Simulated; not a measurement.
# Atomic motion in the optical modes of BiClO

BiClO, tetragonal, space group P4/nmm (No. 129); a = 3.879 Å and c = 7.367 Å. Drawn are three of the zone-centre modes. The arrows give direction and relative size of each atom's displacement. Modes computed with PBEsol by linear response (a plane-wave cutoff of 420 eV and 6 × 6 × 4 k-points), at the computed lattice constants.

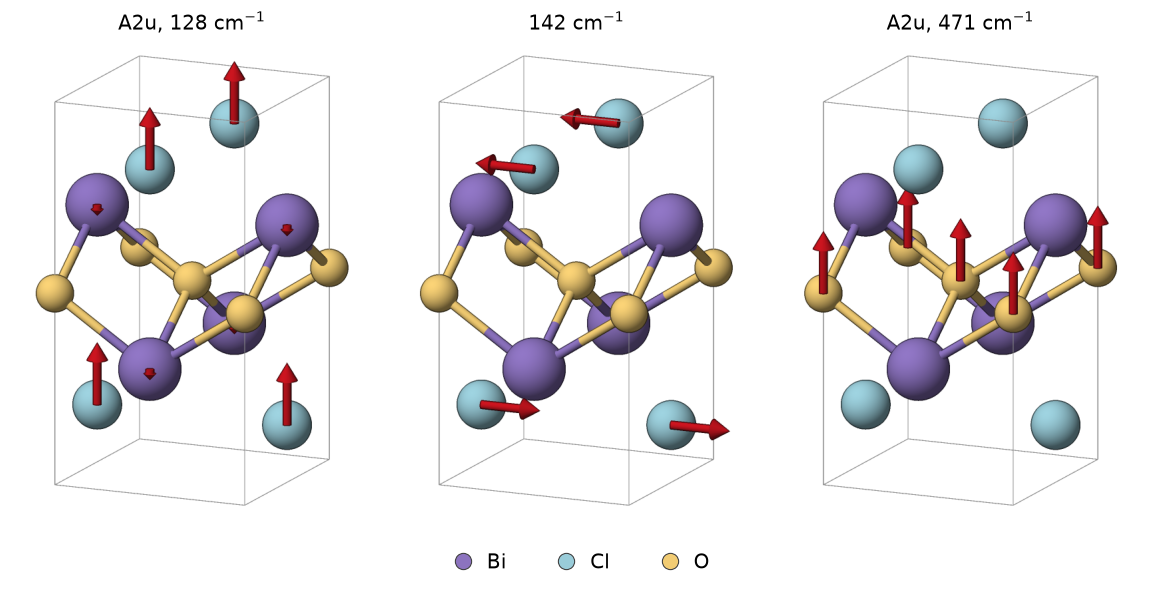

The A2u mode at 128 cm⁻¹: Cl has 84 % of the kinetic energy. The mode at 142 cm⁻¹ is twofold, so the motion can also point elsewhere; in it Cl has 100 % of the kinetic energy. The A2u mode at 471 cm⁻¹: O has 94 % of the kinetic energy.

The run (DFPT phonons, PBEsol, BiClO, 6 atoms, k-mesh 6×6×4, cutoff 420 eV) took 17 s on 8 threads of Arm Neoverse V2, shared host.
